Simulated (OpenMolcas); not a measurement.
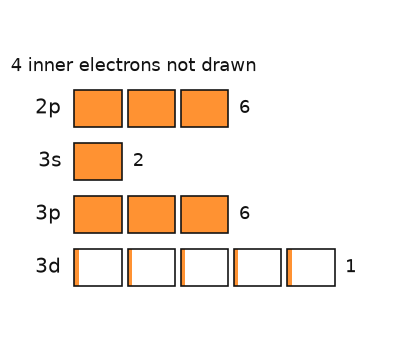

Figure 1. The outer shells of the leading configuration of the lowest level: a box for each of the 2l + 1 orbitals, shaded by the share of the shell that is filled, with the electron count at the right.

# V⁴⁺: multiconfigurational calculation

V⁴⁺, among 6 point charges of −1.1 e at 1.9 Å, trigonal antiprism (D3d), axial distortion 1.02, whose field is part of the energies. Computed at this level: state-averaged SS-CASPT2, IPEA shift 0.25, imaginary shift 0.1 hartree, closed shells 3s 3p correlated, active space 1 electron in the shell 3d, basis ANO-RCC-VDZP, DKH2 scalar Hamiltonian, spin-orbit coupling by RASSI with atomic mean-field integrals (OpenMolcas).

## Input
```
&GATEWAY
Coord
1

V 0.0 0.0 0.0
Basis=ANO-RCC-VDZP
Group=XYZ
NoMove
AngMom=0.0 0.0 0.0
AMFI
XField
3 Angstrom 0
0.000000 1.572018 1.067127 -1.100000
1.361408 -0.786009 1.067127 -1.100000
1.361408 0.786009 -1.067127 -1.100000
&SEWARD
&RASSCF
FileOrb=start.orb
Symmetry=1
Spin=2
nActEl=1 0 0
Inactive=3 6
Ras2=5 0
CIRoot=5 5 1
SDav=5
CIMx=300
Iter=120 100
PrWF=0.3
OrbListing=Nothing
MaxOrb=0
>>> COPY $Project.JobIph JOB001
&RASSI
NrOfJobIphs=1 5
1 2 3 4 5
IphNames
JOB001
EJob
SpinOrbit
DIPRint=1.0
SOCoupling=1000.0
Subsets=2
Property=9
'ANGMOM' 1 'ANGMOM' 2 'ANGMOM' 3 'MLTPL  1' 1 'MLTPL  1' 2 'MLTPL  1' 3
'AMFI' 1 'AMFI' 2 'AMFI' 3
SOProperty=3
'ANGMOM' 1 'ANGMOM' 2 'ANGMOM' 3
>>> COPY JOB001 $Project.JobIph
&CASPT2
Multistate=5 1 2 3 4 5
NoMult
Frozen=2 3
IPEA=0.25
Imaginary=0.1
MaxIter=60
WThr=0.0 0.3 0.05
PrWF=0.5
NoMix
```

The file start.orb holds starting orbitals from an earlier step. A driver script formed the levels outside the program, from RASSI's spin-orbit matrix and the CASPT2 energies (for multi-state variants, the effective Hamiltonian), averaged over the components of each term or state. The log and the time are those of the CASPT2 step.

Launched with:
```bash
OMP_NUM_THREADS=1 MOLCAS_MEM=1689 MOLCAS_PROJECT=a pymolcas a.inp > a.log  # once for each step of the input, in one work folder
```

## The program's output (extracts)
```
--- CASPT2 ---
Orbital specifications:
      -----------------------

      Symmetry species                           1   2
                                                ag  au
      Frozen orbitals                            2   3
      Inactive orbitals                          1   3
      Active orbitals                            5   0
      Secondary orbitals                         7  13
      Deleted orbitals                           0   0
      Number of basis functions                 15  19
Type of calculation                        SS-CASPT2
      Fock operator                              state-specific
      IPEA shift                                 0.25
      Real shift                                 0.00
      Imaginary shift                            0.10
      The input orbitals will be transformed to quasi-canonical
Reference energy:        -952.0460535742
      E2 (Non-variational):      -0.1934591560
      Shift correction:          -0.0000668556
      E2 (Variational):          -0.1935260116
      Total energy:            -952.2395795859
      Residual norm:              0.0000002581
      Reference weight:           0.96625
      Contributions to the CASPT2 correlation energy
      Active & Virtual Only:          0.0000000000
      One Inactive Excited:          -0.0366653985
      Two Inactive Excited:          -0.1567937576
Reference energy:        -952.0442755377
      E2 (Non-variational):      -0.1941121440
      Shift correction:          -0.0000675925
      E2 (Variational):          -0.1941797365
      Total energy:            -952.2384552743
      Residual norm:              0.0000002657
      Reference weight:           0.96602
      Contributions to the CASPT2 correlation energy
      Active & Virtual Only:          0.0000000000
      One Inactive Excited:          -0.0373016477
      Two Inactive Excited:          -0.1568104963
::    CASPT2 Root  1     Total energy:   -952.23957959
::    CASPT2 Root  2     Total energy:   -952.23845527
::    CASPT2 Root  3     Total energy:   -952.23813449
::    CASPT2 Root  4     Total energy:   -952.22529221
::    CASPT2 Root  5     Total energy:   -952.22563190
```

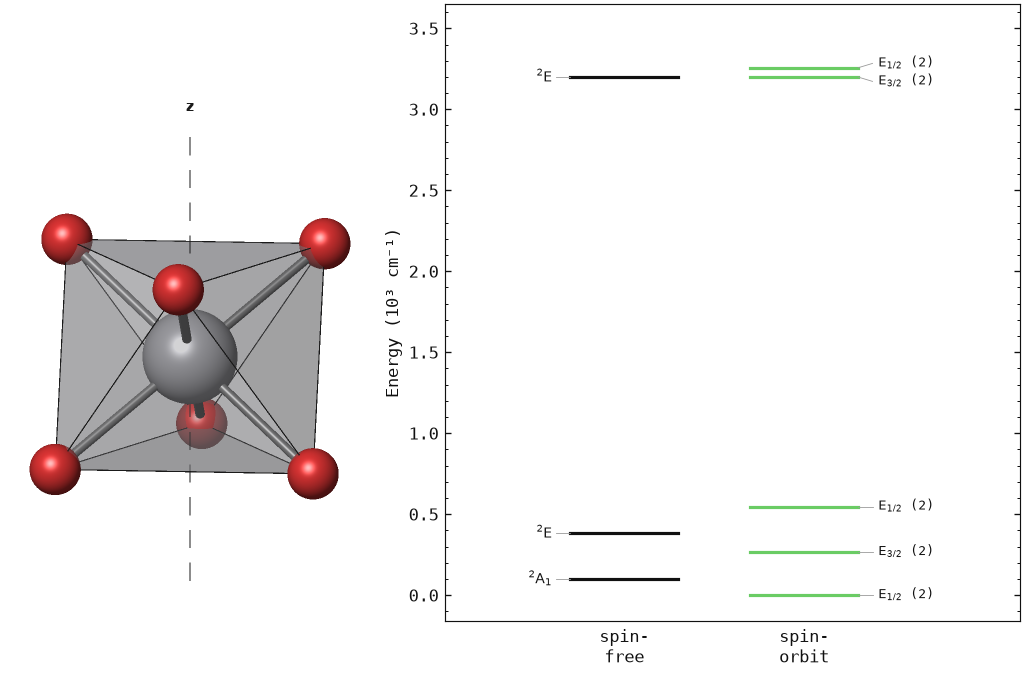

Figure 2. V⁴⁺ (3d) among 6 point charges of −1.1 e at 1.9 Å, arranged as: trigonal antiprism (D3d), axial distortion 1.02, with its levels. Labels give the representation in O, Td, D4 or D3 as the site allows (double group for half-integer spin) where it could be assigned and, in brackets, the degeneracy; spin-free states, where drawn, share the zero of the spin-orbit levels. The ground level is E₁/₂, a Kramers doublet, 100 % from states of spin multiplicity 2. Its principal g values are 0.24, 0.24 and 1.31, easy-axis. The next level lies at 266 cm⁻¹ (E₃/₂). The lowest spin-free state is ²A₁, from the free-ion D term; of the same spin there follow at 282 cm⁻¹ (²E) and 3,100 cm⁻¹ (²E) above it.

## Results in brief

- outcome: converged
- energy of the lowest spin-free term: −952.23958 hartree
- energy of the lowest spin-orbit level: −952.24004 hartree
- CASPT2 correlation energy: −0.1935 hartree
- largest spread among components of a term: 74.6 cm⁻¹
- lowest reference weight: 0.966
- hardware: 1 thread of Intel Xeon @ 2.50GHz (Skylake/Cascade Lake), 12 GiB of memory available, shared host
- wall time: 0.62 s

## Remarks

The components of ²E, which symmetry makes degenerate, are split by 75 cm⁻¹ in CASPT2, and those of 1 more by over 50 cm⁻¹. This is an artefact; the levels of such states rest on averages and are uncertain by about as much. To bear in mind: point charges lack covalency, field too small at true ligand charges.
